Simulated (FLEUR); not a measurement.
# Energy of SbAs along an even scaling of the cell

System: SbAs (R3m, 2 atoms in the cell).
Method: Kohn-Sham DFT of a periodic cell, AM05, all-electron, no spin polarisation (FLEUR MaX-R8.1 (later development tree)).

The 5 runs differ only in the geometry, by an even scaling of the cell at fixed fractional positions. The structure derives from a Materials Project entry.

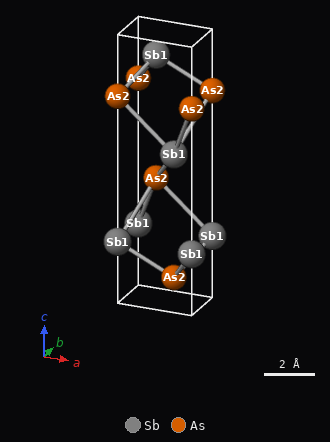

Figure 1. The structure of run 3 (ball-and-stick view of the cell 3 times as large as that of the calculation, set on its symmetry axes, seen slightly off an axis; atoms are numbered from 1 in the order of the input).

### Input of run 3
```
<?xml version="1.0" encoding="UTF-8" standalone="no"?>
<fleurInput fleurInputVersion="0.39">
   <comment>
      SbAs                                                                                                
   </comment>
   <calculationSetup>
      <cutoffs Kmax="4.36" Gmax="13.5" GmaxXC="13.5" numbands="0"/>
      <scfLoop itmax="60" minDistance="0.00001" maxIterBroyd="15" imix="Anderson" alpha="0.05" precondParam="0.0" spinf="2.0" sdNocoIR="T"/>
      <coreElectrons ctail="T" frcor="F" kcrel="0" coretail_lmax="0"/>
      <xcFunctional name="LibXC" relativisticCorrections="F">
         <LibXCName exchange="gga_x_am05" correlation="gga_c_am05"/>
      </xcFunctional>
      <magnetism jspins="1"/>
      <soc l_soc="F" theta="0.0" phi="0.0" spav="F"/>
      <expertModes spex="0" secvar="F"/>
      <geometryOptimization l_f="F" forcealpha="1.0" forcemix="BFGS" epsdisp="0.00001" epsforce="0.00001"/>
      <ldaU l_linMix="F" mixParam="0.05" spinf="1.0"/>
   </calculationSetup>
   <cell>
      <bzIntegration valenceElectrons="42.0" mode="hist" fermiSmearingEnergy="0.00183747">
         <kPointListSelection listName="default-1"/>
         <!-- k-points included here -->
         <xi:include xmlns:xi="http://www.w3.org/2001/XInclude" href="kpts.xml"> </xi:include>
      </bzIntegration>
      <!-- symmetry operations included here -->
      <xi:include xmlns:xi="http://www.w3.org/2001/XInclude" href="sym.xml"> </xi:include>
      <bulkLattice scale="1.0000000000">
         <bravaisMatrix>
            <row-1>    3.8412729799977785     2.2177599890996036     7.0233453432494493</row-1>
            <row-2>   -3.8412729799977785     2.2177599890996036     7.0233453432494493</row-2>
            <row-3>    0.0000000000000000    -4.4355199780102339     7.0233453432494493</row-3>
         </bravaisMatrix>
      </bulkLattice>
   </cell>
   <atomSpecies>
      <species name="Antimony (Sb)" element="Sb" atomicNumber="51">
         <mtSphere radius="2.38" gridPoints="813" logIncrement="0.016"/>
         <atomicCutoffs lmax="10" lnonsphr="8"/>
         <electronConfig flipSpins="F">
            <coreConfig>(1s1/2) (2s1/2) (2p1/2) (2p3/2) (3s1/2) (3p1/2) (3p3/2) (4s1/2) (3d3/2) (3d5/2)</coreConfig>
            <valenceConfig>(4p1/2) (4p3/2) (5s1/2) (4d3/2) (4d5/2) (5p1/2) (5p3/2)</valenceConfig>
            <stateOccupation state="(5p1/2)" spinUp="0.500000" spinDown="0.500000"/>
            <stateOccupation state="(5p3/2)" spinUp="1.000000" spinDown="1.000000"/>
         </electronConfig>
         <energyParameters s="5" p="5" d="5" f="4"/>
         <lo type="SCLO" l="1" n="4" eDeriv="0"/>
         <lo type="SCLO" l="1" n="4" eDeriv="1"/>
         <lo type="SCLO" l="2" n="4" eDeriv="0"/>
         <lo type="SCLO" l="2" n="4" eDeriv="1"/>
         <lo type="SCLO" l="0" n="5" eDeriv="2"/>
         <lo type="SCLO" l="3" n="4" eDeriv="2"/>
      </species>
      <species name="Arsenic (As)" element="As" atomicNumber="33">
         <mtSphere radius="2.25" gridPoints="767" logIncrement="0.016"/>
         <atomicCutoffs lmax="9" lnonsphr="7"/>
         <electronConfig flipSpins="F">
            <coreConfig>(1s1/2) (2s1/2) (2p1/2) (2p3/2) (3s1/2)</coreConfig>
            <valenceConfig>(3p1/2) (3p3/2) (4s1/2) (3d3/2) (3d5/2) (4p1/2) (4p3/2)</valenceConfig>
            <stateOccupation state="(4p1/2)" spinUp="0.500000" spinDown="0.500000"/>
            <stateOccupation state="(4p3/2)" spinUp="1.000000" spinDown="1.000000"/>
         </electronConfig>
         <energyParameters s="4" p="4" d="3" f="4"/>
         <lo type="SCLO" l="1" n="3" eDeriv="0"/>
         <lo type="SCLO" l="1" n="3" eDeriv="1"/>
         <lo type="HELO" l="2" n="4" eDeriv="0"/>
         <lo type="HELO" l="2" n="4" eDeriv="1"/>
         <lo type="SCLO" l="0" n="4" eDeriv="2"/>
         <lo type="SCLO" l="3" n="4" eDeriv="2"/>
      </species>
   </atomSpecies>
   <atomGroups>
      <atomGroup species="Antimony (Sb)">
         <relPos label="                   1">-.2290984100 -.2290984100 -.2290984100</relPos>
         <force calculate="T" relaxXYZ="TTT"/>
      </atomGroup>
      <atomGroup species="Arsenic (As)">
         <relPos label="                   2">.2291004100 .2291004100 .2291004100</relPos>
         <force calculate="T" relaxXYZ="TTT"/>
      </atomGroup>
   </atomGroups>
   <output dos="F" band="F" slice="F">
      <checks vchk="F" cdinf="F"/>
      <bandDOS minEnergy="-.5*Htr" maxEnergy="0.5*Htr" sigma="0.015" storeEVData="T"/>
      <vacuumDOS vacdos="F" integ="F" star="F" nstars="0" locx1="0.0" locy1="0.0" locx2="0.0" locy2="0.0" nstm="0" tworkf="0.0"/>
      <unfoldingBand unfoldBand="F" supercellX="1" supercellY="1" supercellZ="1"/>
      <plotting iplot="0" polar="F">
         <plot TwoD="T" vec1="  1.0  0.0  0.0" vec2="  0.0  1.0  0.0" vec3="  0.0  0.0  1.0" zero="  0.0  0.0  0.0" file="plot"/>
      </plotting>
      <chargeDensitySlicing numkpt="0" minEigenval="0.0" maxEigenval="0.0" nnne="0" pallst="F"/>
      <specialOutput eonly="F"/>
      <moessbauerParams electricFieldGradient="T" isomerShift="T" coreHyperfine="T" valenceHyperfine="T"/>
      <magneticCircularDichroism mcd="F" energyLo="-10.0" energyUp="0.0"/>
   </output>
  <!-- We include the file relax.xml here to enable relaxations (see documentation) -->
  <xi:include xmlns:xi="http://www.w3.org/2001/XInclude" href="relax.xml"> <xi:fallback/> </xi:include>
</fleurInput>
```

Command:
```bash
inpgen -f crystal.txt -profile fastHighL; fleur_MPI
```

Run 4 has the same physical settings and fractional positions; its lattice vectors (Å) are:
```
   2.059463    1.189032    3.765502
  -2.059463    1.189032    3.765502
   0.000000   -2.378064    3.765502
```

### Results, with one run withheld

```csv
run,volume per atom (Å³),"free energy per atom, from the lowest run given (meV)"
1,25.003,5.77
2,25.535,0.00
3,26.599,2.20
4,27.663,?
5,28.194,32.87
```

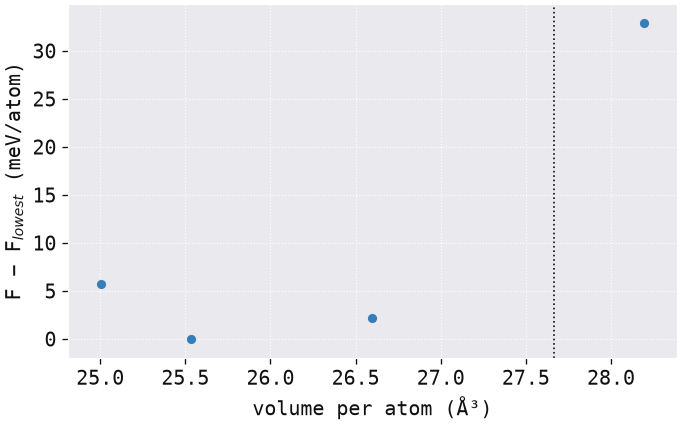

Figure 2. Free energy per atom of the runs given; the dotted line marks run 4.

What should run 4 give?

A quadratic polynomial in V^(−2/3) (the Birch–Murnaghan form), fitted to the 4 runs given, misses them by at most 0.05 meV per atom. With x = V^(−2/3) − 0.11311 Å⁻², it reads F = −0.16325 − 1852.9 x + 8.8247e+05 x² (meV per atom). At run 4 it gives 19.46 meV per atom, and the run itself gives 19.52. The fit has its minimum at 25.926 Å³ per atom, where V d²F/dV² gives 63.2 GPa. Cell shape and fractional positions are held, so this is the stiffness under even scaling; the relaxed bulk modulus wasn't computed.

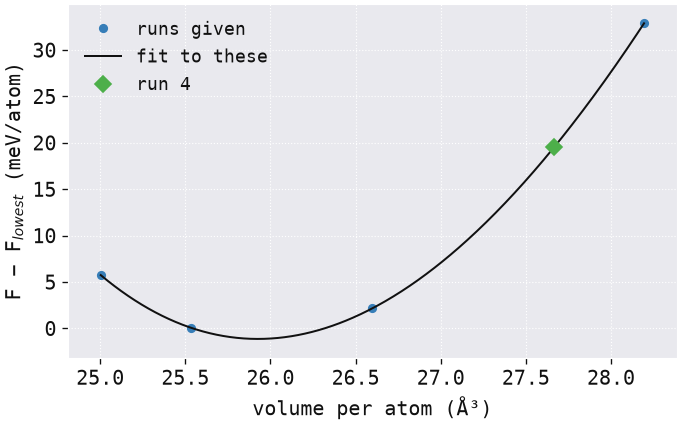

Figure 3. The fit and the withheld run.

### Output (run 4)
```
Welcome to FLEUR        (www.flapw.de)
      MaX-Release 8.1          (www.max-centre.eu)
 func_ids         135         120         135         120
The functional 'Armiento & Mattsson 05' is an exchange functional, it belongs to the 'GGA' family and is defined in the reference(s):
[1] R. Armiento and A. E. Mattsson.,  Phys. Rev. B 72, 085108 (2005)
[2] A. E. Mattsson, R. Armiento, J. Paier, G. Kresse, J. M. Wills, and T. R. Mattsson.,  J. Chem. Phys. 128, 084714 (2008)
The functional 'Armiento & Mattsson 05' is a correlation functional, it belongs to the 'GGA' family and is defined in the reference(s):
[1] R. Armiento and A. E. Mattsson.,  Phys. Rev. B 72, 085108 (2005)
[2] A. E. Mattsson, R. Armiento, J. Paier, G. Kresse, J. M. Wills, and T. R. Mattsson.,  J. Chem. Phys. 128, 084714 (2008)
 Using same functional for VXC and EXC

 ========== k-point set info ==========
 Selected k-point list: default-1
 k-point list type: mesh
 8 x 8 x 8
 Number of k points: 65

 ------------Calculation Setup---------------------------
 Number of MPI-tasks      :            1
 Number of PE/node        :            1
 Number of OMP-threads    :            1
 Most efficient MPI parallelization for:
           1           5          13          65
 Additional eigenvalue parallelization possible
 Number of basis functions:          624
 Approximate size of matrices (H+S) per k-point:         0.012 GB
 --------------------------------------------------------

 Iteration:     1   Distance:       5.93264169 me/bohr^3

 Iteration:     2   Distance:       5.53428756 me/bohr^3

 Iteration:     3   Distance:       2.66504636 me/bohr^3

 Iteration:     4   Distance:       0.93435245 me/bohr^3

 Iteration:     5   Distance:       0.73043159 me/bohr^3

 Iteration:     6   Distance:       0.12438706 me/bohr^3

 Iteration:     7   Distance:       0.10673658 me/bohr^3

 Iteration:     8   Distance:       0.02316432 me/bohr^3

 Iteration:     9   Distance:       0.00948411 me/bohr^3

 Iteration:    10   Distance:       0.00397280 me/bohr^3

 Iteration:    11   Distance:       0.00273648 me/bohr^3

 Iteration:    12   Distance:       0.00067147 me/bohr^3

 Iteration:    13   Distance:       0.00022477 me/bohr^3

 Iteration:    14   Distance:       0.00018297 me/bohr^3

 Iteration:    15   Distance:       0.00035211 me/bohr^3

 Iteration:    16   Distance:       0.00032982 me/bohr^3

 Iteration:    17   Distance:       0.00012364 me/bohr^3

 Iteration:    18   Distance:       0.00004473 me/bohr^3

 Iteration:    19   Distance:       0.00001095 me/bohr^3

 Iteration:    20   Distance:       0.00000255 me/bohr^3

 ********************************************************************
 Run finished successfully
 Stop message:
   all done
 ********************************************************************
```

Time and hardware: 5 timed runs behind this (AM05 equation of state; inputs of 2 atoms) needed 3.3 to 4.6 min of wall time each (median 3.8 min), on one thread of Arm Neoverse V2. The hosts were shared with other jobs, which can slow a run.
